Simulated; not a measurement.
# Nd(CH2SiH3)3 (C₃H₁₅NdSi₃) (quartet): trial inputs and their diagnosis

1 input was typed for Nd(CH2SiH3)3 (C₃H₁₅NdSi₃) (quartet). Each is run as it stands; the log then has to tell whether the result can be used.

Program: an electronic-structure code, Gaussian basis. Level of theory: the settings change from run to run. These are calculated values, not measurements.

### 1 The relaxed structure

An earlier r2SCAN-D4/def2-SVP relaxation fixed the geometry. Nd takes a core potential in def2 sets; no spin-orbit term is included.

22 atoms, charge 0, spin multiplicity 4.

Atoms are counted from 1 here; the program's logs count them from 0.

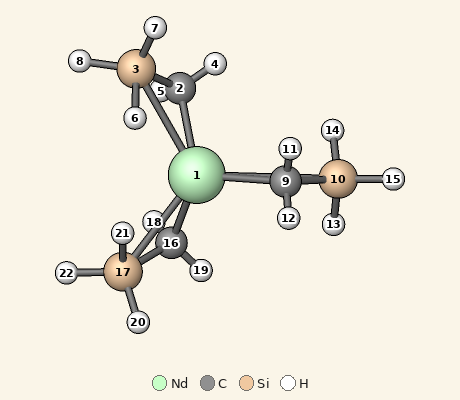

The structure; neodymium light green, carbon grey, silicon light orange, hydrogen white; atoms are numbered from 1 in the order of the file.

### 2 Try 1

Contents of in.yaml:

```yaml
crystal:
  periodic: [false, false, false]
  atoms:
    - {symbol: Nd, position_ang: [-0.013170, -0.025392, -0.370409]}
    - {symbol: C, position_ang: [2.275705, 0.063264, 0.539804]}
    - {symbol: Si, position_ang: [3.049233, 0.099786, -1.121712]}
    - {symbol: H, position_ang: [2.474392, 0.970281, 1.138655]}
    - {symbol: H, position_ang: [2.528168, -0.832992, 1.134843]}
    - {symbol: H, position_ang: [1.828198, 0.026990, -2.094272]}
    - {symbol: H, position_ang: [3.704161, 1.375105, -1.544960]}
    - {symbol: H, position_ang: [3.866949, -1.072595, -1.559674]}
    - {symbol: C, position_ang: [-1.195773, 2.061502, 0.029235]}
    - {symbol: Si, position_ang: [-1.564052, 2.471644, 1.800929]}
    - {symbol: H, position_ang: [-0.556039, 2.853705, -0.415391]}
    - {symbol: H, position_ang: [-2.138282, 2.031197, -0.556985]}
    - {symbol: H, position_ang: [-2.471944, 1.433226, 2.395082]}
    - {symbol: H, position_ang: [-0.296901, 2.448104, 2.609823]}
    - {symbol: H, position_ang: [-2.208044, 3.802986, 2.071743]}
    - {symbol: C, position_ang: [-1.147955, -2.044439, 0.471178]}
    - {symbol: Si, position_ang: [-1.415700, -2.727540, -1.207672]}
    - {symbol: H, position_ang: [-0.387917, -2.599206, 1.054488]}
    - {symbol: H, position_ang: [-2.067182, -1.939599, 1.071577]}
    - {symbol: H, position_ang: [-2.815772, -2.640236, -1.721645]}
    - {symbol: H, position_ang: [-0.645274, -1.722981, -2.120966]}
    - {symbol: H, position_ang: [-0.802812, -4.032821, -1.603681]}
basis:
  gaussian: {orbitals: def2-mTZVP, point_charges: [{charge: 2.00, position_ang: [8.828, -0.512, 0.512]}]}
magnetization: {spin_polarized: true, initial_magnetization: 3}
hamiltonian: {xc: {name: rPW86-PBE}, dispersion: rvv10}
```

Started as:

```
dft run in.yaml --threads 4 --pin off --events-out ev --progress --plain --max-ram 6963MiB
```

The program printed:

```text
Functional definition: rPW86-PBE+rVV10
  name "rPW86-PBE+rVV10"
  cite "Murray, Lee & Langreth, J. Chem. Theory Comput. 5, 2754 (2009) doi:10.1021/ct900365q"
  cite "Perdew, Burke & Ernzerhof, Phys. Rev. Lett. 77, 3865 (1996) doi:10.1103/PhysRevLett.77.3865"
  cite "Vydrov & Van Voorhis, J. Chem. Phys. 133, 244103 (2010) doi:10.1063/1.3521275"
  cite "Sabatini, Gorni & de Gironcoli, Phys. Rev. B 87, 041108(R) (2013) doi:10.1103/PhysRevB.87.041108"
  parent "pbe"
  exchange = rpw86_x
  correlation = pbe_c + rvv10(6.3, 0.0093)
2488 factors; their error is unknown
mean field evaluation 1: about -42169.1884 eV, gradient 1.8e2 eV
mean field evaluation 2: about -37729.0025 eV, gradient 1.4e3 eV
mean field evaluation 4: about -39289.9588 eV, gradient 1.2e3 eV
mean field evaluation 8: about -42295.0820 eV, gradient 4.5e0 eV
mean field evaluation 16: about -42295.6773 eV, gradient 5.5e-1 eV
mean field evaluation 32: about -42295.7025 eV, gradient 5.0e-3 eV
Error: SIGTERM received: run cancelled behind 37 evaluations of the mean field
```

It took 2.3 min on 4 threads of Arm Neoverse V1, shared host.

Diagnosis: The job was cancelled at its limit on wall time, after 37 evaluations of the mean field. The size of the job: 22 atoms, 237 basis functions. What to do: allow more time or more cores.

### 3 How the tries ended

```tsv
try	level	ended	cause	time
1	rPW86-PBE/def2-mTZVP	timeout	the time limit	2.3 min
```

**Reading.** 1 timeout.
